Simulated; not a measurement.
# Neighbours in LiAu, shell by shell

LiAu (space group Pm3̄m, No. 221), a = 3.123 Å. This is the relaxed structure, by PBE.

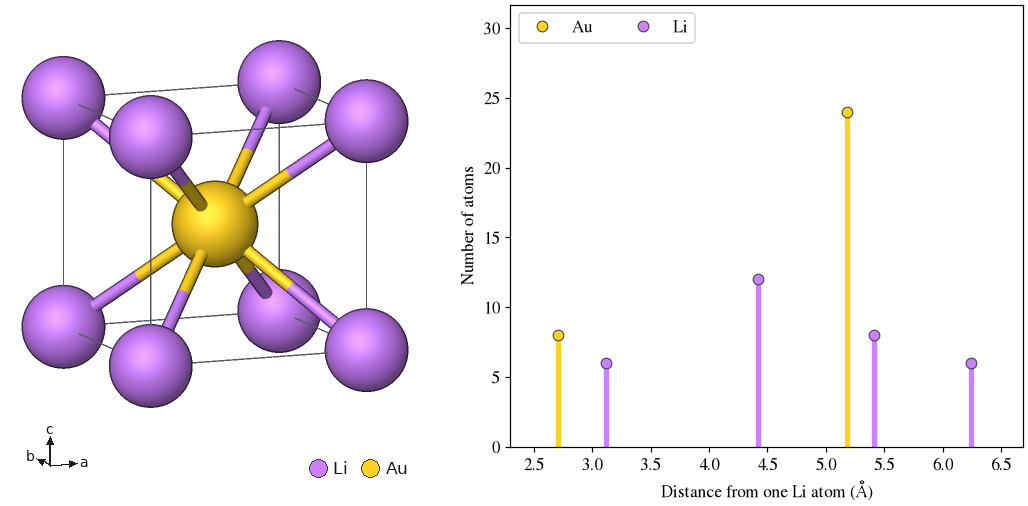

Counting outward from one Li, the atoms come in shells: 8 Au at 2.70 Å, 6 Li at 3.12 Å, 12 Li at 4.42 Å and 24 Au at 5.18 Å. These are the distances at which a pair distribution function of the crystal peaks. The nearest other Li atoms lie 3.12 Å away, 1.15 times as far as the first shell.

| distance (Å) | element | atoms |
| --- | --- | --- |
| 2.704 | Au | 8 |
| 3.123 | Li | 6 |
| 4.416 | Li | 12 |
| 5.178 | Au | 24 |
| 5.408 | Li | 8 |
| 6.245 | Li | 6 |

The structure is taken as given: this run doesn't tell whether it is the form that the compound takes at room conditions.

Measured cost: 4.2 s on 1 thread of Intel Xeon Platinum 8488C (Sapphire Rapids), shared host (cell relaxation, PBE, LiAu, 2 atoms, k-mesh 12×12×12, cutoff 420 eV).
